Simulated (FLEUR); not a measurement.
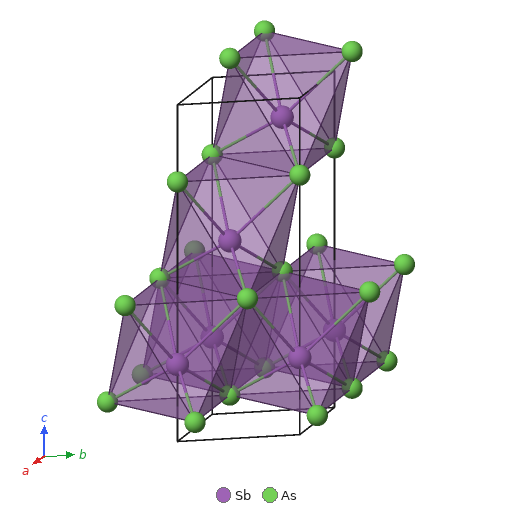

System: SbAs, space group R3m (No. 160). The picture shows the conventional cell.

Starting cell:
```cif
data_structure
_symmetry_space_group_name_H-M 'P 1'
_symmetry_Int_Tables_number 1
_cell_length_a 4.3957
_cell_length_b 4.3957
_cell_length_c 4.3957
_cell_angle_alpha 55.088
_cell_angle_beta 55.088
_cell_angle_gamma 55.088
_cell_volume 53.20
loop_
_atom_site_label
_atom_site_type_symbol
_atom_site_fract_x
_atom_site_fract_y
_atom_site_fract_z
_atom_site_occupancy
Sb1 Sb 0.77090 0.77090 0.77090 1
As1 As 0.22910 0.22910 0.22910 1
```

How it was computed, with FLEUR MaX-R8.1 (later development tree): all-electron LAPW DFT, no spin polarisation; energies at scaled volumes of the given cell, shape and fractions fixed, counted from the fit's minimum, third-order Birch-Murnaghan fit. Level: r2SCAN.

k mesh 8×8×8; occupations Fermi–Dirac; smearing width 0.05 eV; potentials all electron; program settings basis FLAPW, kmax 4.36 1/bohr.

Predict the energy against volume. The volume takes the values 25.00, 25.53, 26.60, 27.66, 28.19 Å³/atom.

A third-order Birch–Murnaghan fit gives V0 = 26.54 Å³/atom, B0 = 63.5 GPa and B′ = 4.3. The energy is 19.62 meV/atom at volume 25.00 Å³/atom and 18.35 meV/atom at 28.19 Å³/atom; the lowest computed point is at volume 26.60 Å³/atom (0.03 meV/atom), and no other minimum shows among the points.

```
volume (Å³/atom)  energy (meV/atom)
           25.00              19.62
           25.53               8.08
           26.60               0.03
           27.66               8.73
           28.19              18.35
```

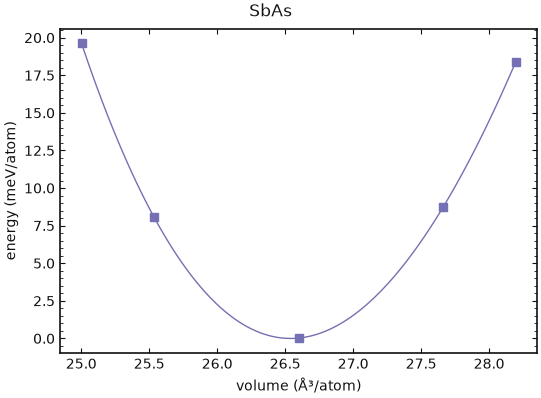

Caveats: shape and atomic fractions are frozen while scaling, which makes layered, chain and framework solids too stiff.
